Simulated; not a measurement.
In doubt: masses and optical values from hybrid runs of this build are listed as unsure (in some of the runs), which bears on the screening that GW takes from such a start.

Consider Ta3N5 (Cmcm).

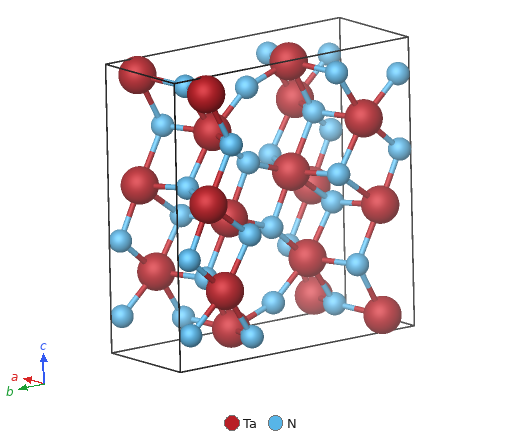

The structure (tantalum red, nitrogen blue). Some periodic images of atoms are drawn too.

```
Ta N
1.0
     1.94310   -5.10590    0.00000
     1.94310    5.10590    0.00000
     0.00000    0.00000   10.26240
Ta N
6 10
Cartesian
  1.9431 -3.0932 2.5656
  1.9431 3.0932 7.6968
  1.9431 -3.7319 5.7373
  1.9431 3.7319 0.6061
  1.9431 3.7319 4.5251
  1.9431 -3.7319 9.6563
  1.9431 2.6879 2.5656
  1.9431 -2.6879 7.6968
  1.9431 -4.6258 1.2263
  1.9431 4.6258 6.3575
  1.9431 4.6258 9.0361
  1.9431 -4.6258 3.9049
  1.9431 -1.9543 0.7572
  1.9431 1.9543 5.8884
  1.9431 1.9543 9.5052
  1.9431 -1.9543 4.3740
```

The cell and positions come from the Crystallography Open Database and are kept as given unless a step says otherwise. Spin-orbit coupling is left out unless a run names it. PAW set soft_2, made with PBE.

Gaps computed with an electronic-structure code without a self-energy: HSE06 2.21 eV, r2SCAN 1.55 eV and PBE0 2.91 eV.

Question: Estimate the G0W0@HSE06 gap with 4×4×2 mesh, 1024 empty bands, screening to 170 eV, default PAW files.

About 2.15 eV: on its mesh the run moves the gap from 2.23 eV by −0.06 eV, and the mesh misses the edges by 0.02 eV. Among the scalar-relativistic levels given, HSE06 is nearest (+0.06 eV). Bands and cutoff are finite, so the gap is not at the basis limit. The miss can reach some tenths of an eV and take either sign; the mesh is an error of its own. The many-body steps are scalar-relativistic: spin-orbit coupling is not in them.

Measured cost of this study's runs, whether or not they are used above (Ta3N5, 16 atoms), all on 1 × NVIDIA H100 80GB HBM3 (shared by up to 6 runs) with 3 threads of AMD EPYC 7R13 (Zen 3), shared host:

| run | level | k-mesh | cutoff | empty bands | screening cutoff | frequencies | wall time |
| --- | --- | --- | --- | --- | --- | --- | --- |
| SCF and bands | HSE06 | 4×4×2 | 420 eV | – | – | – | 92 s |
| SCF and bands | r2SCAN | 6×6×2 | 500 eV | – | – | – | 11 s |
| G0W0 | HSE06 | 4×4×2 | 420 eV | 1024 | 170 eV | contour deformation | 6.8 min |
| SCF and bands | PBE0 | 4×4×2 | 420 eV | – | – | – | 56 s |

[Paths, hosts, dates, memory and timing lines, banners, echoed tables and standing remarks are left out of the program output.]

[Logs are printed without paths, hosts, clocks, repeated set-up lines and the standing remarks that a program may print on its own settings, such as how far it seeks lower states.]

[Runs of the session that timed out or met a known fault of the program may be left out.]

[Cells called generated may have been cut or substituted from an entry of the Crystallography Open Database or the Materials Project.]

[Hosts, paths, dates, database ids (printed as entryN), source tags and the programs' standing remarks are cut or masked in the printed files.]
